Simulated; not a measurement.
# Relaxation around an S vacancy in SbIrS

An S vacancy in SbIrS, a crystal with space group Pca2₁: charge state +1, in a supercell of 23 atoms whose total spin moment was set to 1 μB. The atoms were relaxed with PBEsol.

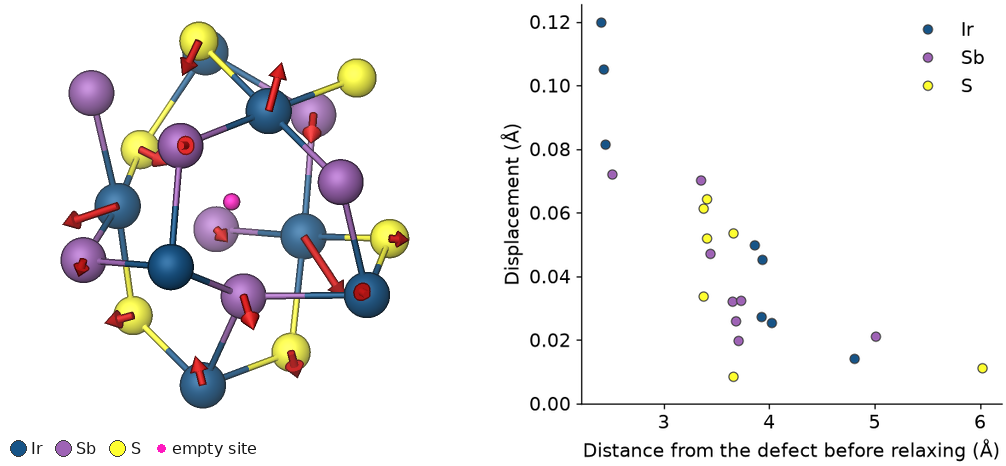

Left: the surroundings of the defect before relaxing, with arrows 13 times as long as the displacements. Right: how far each atom moves.

The nearest neighbours of the empty site are three Ir and one Sb. Their distance from it grows from 2.45 to 2.52 Å on average. The largest displacement is 0.12 Å; beyond 4.3 Å, half the shortest distance between a defect and its periodic image, no atom moves by more than 0.03 Å.

The run (relaxation of atoms, PBEsol, spin-polarised, Sb8Ir8S7, 23 atoms, charge +1, k-mesh 1×1×1, cutoff 420 eV) took 32 s on 4 threads of Arm Neoverse V2, shared host.
